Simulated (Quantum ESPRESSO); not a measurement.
**HfO2: monoclinic against polar orthorhombic under pressure**

Which form of HfO2 has the lower enthalpy, and does pressure change the order? Both are relaxed at the same set pressures.

Calculated with Quantum ESPRESSO 7.5, PBEsol, GBRV 1.5 ultrasoft potentials, cutoff 680 eV, Fermi–Dirac smearing 0.02 eV, k-mesh 6×6×6, no spin polarisation, no spin-orbit coupling.

The polar orthorhombic cell takes smearing 0.02 eV and a 6×6×6 mesh.

Near zero pressure the monoclinic cell (P2_1/c, 12 atoms) is a = 5.0855 Å, b = 5.1666 Å, c = 5.2529 Å, α = 90.00°, β = 99.62°, γ = 90.00°; the polar orthorhombic cell (Pca2_1, 12 atoms) is a = 5.2138 Å, b = 5.0069 Å, c = 5.0294 Å, α = 90.00°, β = 90.00°, γ = 90.00°.

```csv
P (GPa),"V, monoclinic (Å³)","V, polar orthorhombic (Å³)",ΔE (meV),ΔH = ΔE + PΔV (meV)
−4,34.723,33.425,61.2,93.6
5,33.059,32.143,56.8,28.2
10,32.100,31.512,41.0,4.3
15,31.226,30.916,19.1,−9.9
20,30.426,30.334,−4.6,−16.0
```

Values are for a formula unit, differences are polar orthorhombic less monoclinic, and 1 GPa Å³ = 6.2415 meV. **Question.** Give ΔH at 0 GPa, a row left out above, and the pressure at which the two forms cross, if they do.

Least squares with ΔH = h0 + h1 P + h2 P² gives h0 = 60.9 meV, h1 = −7.44 meV/GPa and h2 = 0.180 meV/GPa². Since dH/dP = V, the slope should equal ΔV: −1.197 Å³ × 6.2415 = −7.47 meV/GPa at 0 GPa. At 0 GPa the fit gives 60.9 meV. The run itself gives 62.1 meV, so the estimate misses by 1.2 meV, more than the largest misfit of the fitted rows (0.3 meV).

ΔH passes through zero at 11.2 GPa, above which the polar orthorhombic form is lower. This compares two forms alone, at zero temperature, without vibrations or barriers; other forms may lie lower.

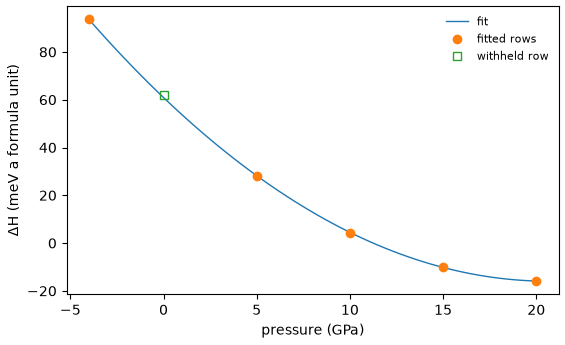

The fitted law, the rows behind it and the withheld row.

Measured cost of this study's runs, whether or not they are used above (Quantum ESPRESSO's pw.x, PBEsol, HfO2, 12 atoms, k-mesh 6×6×6, cutoff 680.3 eV), on shared hosts:

| run | hardware | runs | wall time |
| --- | --- | --- | --- |
| cell relaxation | 8 MPI ranks of Arm Neoverse V1 | 1 | 3.6 min |
| cell relaxation and bands at fixed density | 8 MPI ranks of Arm Neoverse V1 | 6 | 4.1 to 30 min each |
| cell relaxation and bands at fixed density | 8 MPI ranks of Arm Neoverse N1 | 3 | 5.9 to 34 min each |
| cell relaxation | 8 MPI ranks of Arm Neoverse V2 | 1 | 2.5 min |
| cell relaxation and bands at fixed density | 8 MPI ranks of Arm Neoverse V2 | 3 | 13 to 17 min each |

[Logs are printed without paths, hosts, clocks, repeated set-up lines and the standing remarks that a program may print on its own settings, such as how far it seeks lower states.]
